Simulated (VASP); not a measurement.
# LaNi2As2: structure and properties in VASP, part 8 of 15

What structure and properties does PBEsol + U give LaNi2As2, and how near are they to the measured ones? The start is a computed cell from the Materials Project.

VASP 6.6.1, plane waves and PAW; the level of theory is named at each step.

Still holding for the runs below: This run allows spin, but its moments start at zero, where symmetry between the spins tends to hold them, although Ni can carry a moment. Its electron count is odd, so without a moment it is a metal by construction. A U on the itinerant d states of such a compound is hard to justify; it moves the bands at the Fermi level.

So far. Step 8 (Full relaxation (PBEsol + U)): It ends with a largest force of 0.007 eV/Å and a pressure of -0.01 GPa. Step 9 (Second relaxation): It ends with a largest force of 0.002 eV/Å and a pressure of 0.02 GPa. The volume moved by only 0.08 %, so the volume is settled.

## Step 10: Density, ELF and potential (PBEsol + U)

Level of this step: PBEsol, DFT+U (Ni d 4 eV), zero-moment start; plane waves and PAW (La, Ni, As) (VASP).

A single point on the relaxed cell gives a clean self-consistent state, with density, ELF and potential written out.

Contents of INCAR:

```
SYSTEM = LaNi2As2
PREC = Accurate
ENCUT = 400
EDIFF = 1E-06
NELM = 150
ISMEAR = 1
SIGMA = 0.2
LREAL = .FALSE.
ALGO = Normal
GGA = PS
NBANDS = 29
ISPIN = 2
MAGMOM = 0 -0 -0 0 0
LDAU = .TRUE.
LDAUTYPE = 2
LDAUL = -1 2 -1
LDAUU = 0 4 0
LDAUJ = 0 0 0
LDAUPRINT = 1
LASPH = .TRUE.
LMAXMIX = 6
AMIX = 0.2
BMIX = 1E-04
AMIX_MAG = 0.8
BMIX_MAG = 1E-04
LORBIT = 11
LWAVE = .FALSE.
LCHARG = .TRUE.
ISIF = 2
LELF = .TRUE.
LVHAR = .TRUE.
```

Contents of POSCAR:

```
LaNi2As2
1.0
   -2.0421749731      2.0421749731      4.8893766889
    2.0421749731     -2.0421749731      4.8893766889
    2.0421749731      2.0421749731     -4.8893766889
La Ni As
1 2 2
Direct
    0.0000000000      0.0000000000      0.0000000000
    0.2500000000      0.7500000000      0.5000000000
    0.7500000000      0.2500000000      0.5000000000
    0.6364133079      0.6364133079      0.0000000000
    0.3635866921      0.3635866921      0.0000000000
```

Contents of KPOINTS:

```
Automatic mesh
0
Gamma
8 8 8
0 0 0
```

The projector-augmented-wave data sets are La, Ni and As (PBE family, release 64).

Launch:

```
> mpirun -np 8 vasp_std
```

The program printed:

```text
[banner, memory and clock lines left out]
running    8 mpi-ranks, on    1 nodes
 distrk:  each k-point on    8 cores,    1 groups
 distr:  one band on    1 cores,    8 groups

 POSCAR found type information on POSCAR LaNiAs
 POSCAR found :  3 types and       5 ions
 [... a notice as in an earlier step ...]

 [... a notice as in an earlier step ...]

 LDA part: xc-table for (Slater+PW92), standard interpolation
|                                                                             |
|           W    W    AA    RRRRR   N    N  II  N    N   GGGG   !!!           |
|           W    W   A  A   R    R  NN   N  II  NN   N  G    G  !!!           |
|           W    W  A    A  R    R  N N  N  II  N N  N  G       !!!           |
|           W WW W  AAAAAA  RRRRR   N  N N  II  N  N N  G  GGG   !            |
|           WW  WW  A    A  R   R   N   NN  II  N   NN  G    G                |
|           W    W  A    A  R    R  N    N  II  N    N   GGGG   !!!           |
|                                                                             |
|     The number of bands has been changed from the values supplied in        |
|     The orbitals not found in the WAVECAR file will be initialized with     |
|     random numbers, which is usually adequate. For correlated               |
|     calculations, however, you should redo the groundstate calculation.     |
|     I found NBANDS = 29. Now, NBANDS = 32.                                  |
|                                                                             |

 POSCAR, INCAR and KPOINTS ok, starting setup
 FFT: planning ... GRIDC
 FFT: planning ... GRID_SOFT
 FFT: planning ... GRID
 WAVECAR not read
 entering main loop
       N       E                     dE             d eps       ncg     rms          rms(c)
DAV:   1     0.273916085450E+03    0.27392E+03   -0.13421E+04  8136   0.145E+03
DAV:   2     0.634541256314E+01   -0.26757E+03   -0.24271E+03  7720   0.273E+02
DAV:   3    -0.266344203450E+02   -0.32980E+02   -0.31030E+02  8936   0.116E+02
DAV:   4    -0.288212743246E+02   -0.21869E+01   -0.21699E+01 12800   0.276E+01
DAV:   5    -0.289053458480E+02   -0.84072E-01   -0.83972E-01 10800   0.507E+00    0.145E+01
DAV:   6    -0.283427847910E+02    0.56256E+00   -0.14060E+01 12136   0.457E+01    0.917E+00
DAV:   7    -0.276515341142E+02    0.69125E+00   -0.27928E+00 11192   0.230E+01    0.613E+00
DAV:   8    -0.277377731294E+02   -0.86239E-01   -0.17390E+00 13528   0.103E+01    0.382E+00
DAV:   9    -0.275873038667E+02    0.15047E+00   -0.52459E-01 12128   0.885E+00    0.113E+00
DAV:  10    -0.275734968348E+02    0.13807E-01   -0.77230E-02 12024   0.161E+00    0.628E-01
DAV:  11    -0.275740693677E+02   -0.57253E-03   -0.16691E-02 12912   0.760E-01    0.273E-01
DAV:  12    -0.275742907854E+02   -0.22142E-03   -0.20157E-03 12864   0.282E-01    0.194E-01
DAV:  13    -0.275747963835E+02   -0.50560E-03   -0.18168E-03 13056   0.274E-01    0.835E-02
DAV:  14    -0.275747348078E+02    0.61576E-04   -0.70301E-04 13632   0.208E-01    0.428E-02
DAV:  15    -0.275748082421E+02   -0.73434E-04   -0.42820E-04 12448   0.111E-01    0.324E-02
DAV:  16    -0.275748125457E+02   -0.43037E-05   -0.65375E-05 12360   0.461E-02    0.206E-02
DAV:  17    -0.275748158900E+02   -0.33442E-05   -0.44947E-05 12608   0.331E-02    0.154E-02
DAV:  18    -0.275748129272E+02    0.29628E-05   -0.13419E-05 12552   0.274E-02    0.855E-03
DAV:  19    -0.275748130250E+02   -0.97859E-07   -0.30645E-06 10776   0.142E-02
   1 F= -.27574813E+02 E0= -.27575842E+02  d E =0.308773E-02  mag=     0.0000
```

Wall time 97 s (8 MPI ranks of Intel Xeon Platinum 8259CL at 2.50GHz (Skylake/Cascade Lake), shared host); peak memory 1.5 GiB; 11 min of CPU time.

OUTCAR, selected parts (step 10):

```text
   k-points           NKPTS =     59   k-points in BZ     NKDIM =     59   number of bands    NBANDS=     32

   NELECT =      41.0000    total number of electrons

atom =   2  type =  2  l = 2

 onsite density matrix

spin component  1

  0.9232 -0.0000 -0.0000 -0.0000  0.0000
 -0.0000  0.8639  0.0000  0.0000 -0.0000
 -0.0000  0.0000  0.8785  0.0000  0.0000
 -0.0000  0.0000  0.0000  0.8639  0.0000
  0.0000 -0.0000  0.0000  0.0000  0.8479

spin component  2

 occupancies and eigenvectors

  o =  0.8479  v =  0.0000 -0.0000  0.0000  0.0000 -1.0000  0.0000  0.0000  0.0000  0.0000  0.0000      0.0000  0.0000  0.0000  0.0000  0.0000  0.0000  0.0000  0.0000  0.0000  0.0000
  o =  0.8479  v =  0.0000  0.0000  0.0000  0.0000  0.0000  0.0000  0.0000  0.0000 -0.0000 -1.0000      0.0000  0.0000  0.0000  0.0000  0.0000  0.0000  0.0000  0.0000  0.0000  0.0000
  o =  0.8639  v =  0.0000  0.1438 -0.0000  0.9896  0.0000  0.0000  0.0000  0.0000  0.0000  0.0000      0.0000  0.0000  0.0000  0.0000  0.0000  0.0000  0.0000  0.0000  0.0000  0.0000
  o =  0.8639  v =  0.0000  0.9896 -0.0000 -0.1438 -0.0000  0.0000  0.0000  0.0000  0.0000  0.0000      0.0000  0.0000  0.0000  0.0000  0.0000  0.0000  0.0000  0.0000  0.0000  0.0000
  o =  0.8639  v =  0.0000  0.0000  0.0000  0.0000  0.0000  0.0000 -0.2408 -0.0000  0.9706 -0.0000      0.0000  0.0000  0.0000  0.0000  0.0000  0.0000  0.0000  0.0000  0.0000  0.0000
  o =  0.8639  v =  0.0000  0.0000  0.0000  0.0000  0.0000  0.0000  0.9706 -0.0000  0.2408  0.0000      0.0000  0.0000  0.0000  0.0000  0.0000  0.0000  0.0000  0.0000  0.0000  0.0000
  o =  0.8785  v =  0.0000  0.0000  0.0000  0.0000  0.0000  0.0000  0.0000  1.0000  0.0000  0.0000      0.0000  0.0000  0.0000  0.0000  0.0000  0.0000  0.0000  0.0000  0.0000  0.0000
  o =  0.8785  v =  0.0000  0.0000  1.0000  0.0000  0.0000  0.0000  0.0000  0.0000  0.0000  0.0000      0.0000  0.0000  0.0000  0.0000  0.0000  0.0000  0.0000  0.0000  0.0000  0.0000
  o =  0.9232  v =  0.0000  0.0000  0.0000  0.0000  0.0000  1.0000  0.0000  0.0000  0.0000  0.0000      0.0000  0.0000  0.0000  0.0000  0.0000  0.0000  0.0000  0.0000  0.0000  0.0000
  o =  0.9232  v =  1.0000  0.0000  0.0000  0.0000  0.0000  0.0000  0.0000  0.0000  0.0000  0.0000      0.0000  0.0000  0.0000  0.0000  0.0000  0.0000  0.0000  0.0000  0.0000  0.0000

atom =   3  type =  2  l = 2

 onsite density matrix

spin component  1

  0.9232  0.0000 -0.0000 -0.0000  0.0000
  0.0000  0.8639  0.0000  0.0000 -0.0000
 -0.0000  0.0000  0.8785  0.0000  0.0000
 -0.0000  0.0000  0.0000  0.8639 -0.0000
  0.0000 -0.0000  0.0000 -0.0000  0.8479

spin component  2

 occupancies and eigenvectors

  o =  0.8479  v =  0.0000 -0.0000  0.0000 -0.0000  1.0000  0.0000  0.0000  0.0000  0.0000  0.0000      0.0000  0.0000  0.0000  0.0000  0.0000  0.0000  0.0000  0.0000  0.0000  0.0000
  o =  0.8479  v =  0.0000  0.0000  0.0000  0.0000  0.0000  0.0000  0.0000 -0.0000  0.0000  1.0000      0.0000  0.0000  0.0000  0.0000  0.0000  0.0000  0.0000  0.0000  0.0000  0.0000
  o =  0.8639  v =  0.0000  0.1965  0.0000 -0.9805 -0.0000  0.0000  0.0000  0.0000  0.0000  0.0000      0.0000  0.0000  0.0000  0.0000  0.0000  0.0000  0.0000  0.0000  0.0000  0.0000
  o =  0.8639  v =  0.0000 -0.9805 -0.0000 -0.1965 -0.0000  0.0000  0.0000  0.0000  0.0000  0.0000      0.0000  0.0000  0.0000  0.0000  0.0000  0.0000  0.0000  0.0000  0.0000  0.0000
  o =  0.8639  v =  0.0000  0.0000  0.0000  0.0000  0.0000  0.0000  0.5077  0.0000  0.8616 -0.0000      0.0000  0.0000  0.0000  0.0000  0.0000  0.0000  0.0000  0.0000  0.0000  0.0000
  o =  0.8639  v =  0.0000  0.0000  0.0000  0.0000  0.0000  0.0000  0.8616 -0.0000 -0.5077  0.0000      0.0000  0.0000  0.0000  0.0000  0.0000  0.0000  0.0000  0.0000  0.0000  0.0000
  o =  0.8785  v =  0.0000  0.0000  0.0000  0.0000  0.0000  0.0000  0.0000 -1.0000  0.0000 -0.0000      0.0000  0.0000  0.0000  0.0000  0.0000  0.0000  0.0000  0.0000  0.0000  0.0000
  o =  0.8785  v =  0.0000  0.0000 -1.0000 -0.0000  0.0000  0.0000  0.0000  0.0000  0.0000  0.0000      0.0000  0.0000  0.0000  0.0000  0.0000  0.0000  0.0000  0.0000  0.0000  0.0000
  o =  0.9232  v =  0.0000  0.0000  0.0000  0.0000  0.0000  1.0000  0.0000  0.0000  0.0000  0.0000      0.0000  0.0000  0.0000  0.0000  0.0000  0.0000  0.0000  0.0000  0.0000  0.0000
  o =  0.9232  v =  1.0000  0.0000  0.0000  0.0000  0.0000  0.0000  0.0000  0.0000  0.0000  0.0000      0.0000  0.0000  0.0000  0.0000  0.0000  0.0000  0.0000  0.0000  0.0000  0.0000

 E-fermi :   9.2310

 spin component 1
 k-point     1 :       0.0000    0.0000    0.0000
  band No.  band energies     occupation
    ...
     16       7.3581      1.00000
     17       7.3581      1.00000
     18       7.4238      1.00000
     19       7.7746      1.00000
     20       8.3574      1.00000
     21       9.7329     -0.00111
     22       9.7329     -0.00111
     23      11.0311     -0.00000
     24      11.7867     -0.00000
     25      11.8967     -0.00000
    ...

 k-point     2 :       0.1250    0.0000   -0.0000
  band No.  band energies     occupation
    ...
     16       7.2559      1.00000
     17       7.3378      1.00000
     18       7.3460      1.00000
     19       7.9612      1.00000
     20       8.3285      1.00000
     21       9.4982     -0.03382
     22       9.8123     -0.00016
     23      11.2574     -0.00000
     24      11.7842     -0.00000
     25      11.8972     -0.00000
    ...

  Total       -0.0010315     -0.0010315     -0.0543008      0.0000000      0.0000000      0.0000000
  in kB       -0.0202612     -0.0202612     -1.0666394      0.0000000      0.0000000      0.0000000
  external PRESSURE =      -0.3690540 kB  Pullay stress =       0.0000000 kB

 POSITION                                       TOTAL-FORCE (eV/Angst)
 -----------------------------------------------------------------------------------
      0.00000      0.00000      0.00000        -0.000000     -0.000000      0.000000
      2.04217      0.00000      2.44469        -0.000000     -0.000000      0.000000
      0.00000      2.04217      2.44469        -0.000000     -0.000000      0.000000
      0.00000      0.00000      6.22333         0.000000      0.000000      0.001538
      0.00000      0.00000      3.55542        -0.000000     -0.000000     -0.001538
 -----------------------------------------------------------------------------------
    total drift:                                0.000000     -0.000000     -0.000000

  FREE ENERGIE OF THE ION-ELECTRON SYSTEM (eV)
  ---------------------------------------------------
  free  energy   TOTEN  =       -27.5748130250 eV

  energy  without entropy=      -27.5779007584  energy(sigma->0) =      -27.57584227

 magnetization (x)
# of ion       s       p       d       f       tot
--------------------------------------------------
    1        0.000  -0.000  -0.000   0.000  -0.000
    2        0.000  -0.000  -0.000   0.000   0.000
    3        0.000  -0.000  -0.000   0.000   0.000
    4        0.000  -0.000   0.000   0.000  -0.000
    5        0.000  -0.000   0.000   0.000  -0.000
--------------------------------------------------
tot          0.000  -0.000  -0.000   0.000  -0.000

[... 4 parts as in an earlier step ...]

[... 13 further parts left out ...]
```

With spin, VASP writes an ELF for each channel.

This step gave:

```
SCF cycles : 19
bands      : 32
pressure   : -0.03691 GPa
```

Valence electrons inside each PAW sphere by angular momentum. Sphere charges, by row:

```tsv
atom	s (e)	p (e)	d (e)	f (e)	tot (e)
La1	2.027	5.635	0.785	0.153	8.6
Ni2	0.44	0.505	8.719	0	9.663
Ni3	0.44	0.505	8.719	0	9.663
As4	1.204	1.542	0.09	0	2.836
As5	1.204	1.542	0.09	0	2.836
```

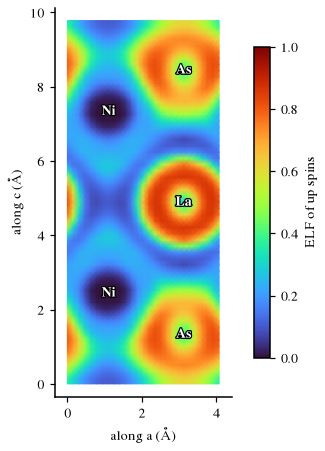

ELF of up spins in the ac plane of the conventional cell at fractional y = 0.000, with atoms of La and Ni and As within 0.2 Å of it. It is the smooth field of the valence electrons, not physical close to the nuclei. The map starts off the cell's origin, so that atoms lie inside it.

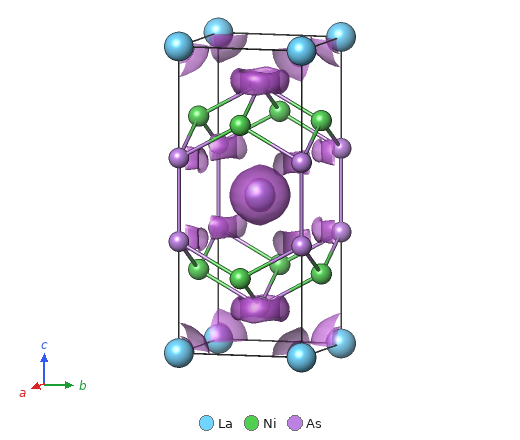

Surface of ELF of up spins = 0.79.

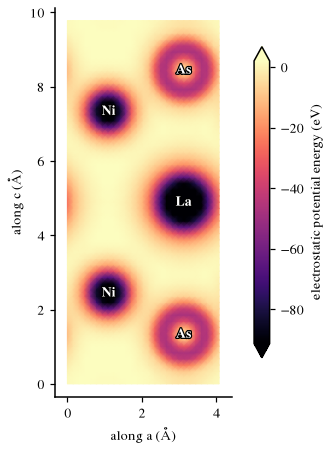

Electrostatic potential energy in the ac plane of the conventional cell at fractional y = 0.000, with atoms of La and Ni and As within 0.2 Å of it. With pseudopotentials it is smooth inside the atoms' cores, unlike the true potential. The map starts off the cell's origin, so that atoms lie inside it.

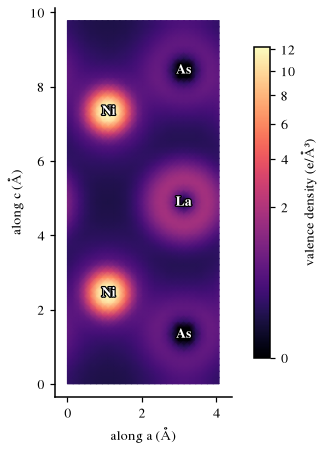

Valence density in the ac plane of the conventional cell at fractional y = 0.000, with atoms of La and Ni and As within 0.2 Å of it. It is the smooth field of the valence electrons, not physical close to the nuclei. The map starts off the cell's origin, so that atoms lie inside it. The colour scale is stretched toward low values.

In this run the pressure is -0.04 GPa, small enough to go on.

(Part 8 of 15 ends here.)

[Lines on the potential files, build, host, timing and source positions are cut from VASP's logs without a mark.]

[Logs are printed without paths, hosts, clocks, repeated set-up lines and the standing remarks that a program may print on its own settings, such as how far it seeks lower states.]

[Hosts, paths, dates, database ids (printed as entryN), source tags and the programs' standing remarks are cut or masked in the printed files.]

[A measured line is paired with the nearest computed mode of its activity, which favours agreement.]

[In band tables of VASP the shares of atoms and orbitals are scaled to a sum of 1 inside the atoms' spheres.]
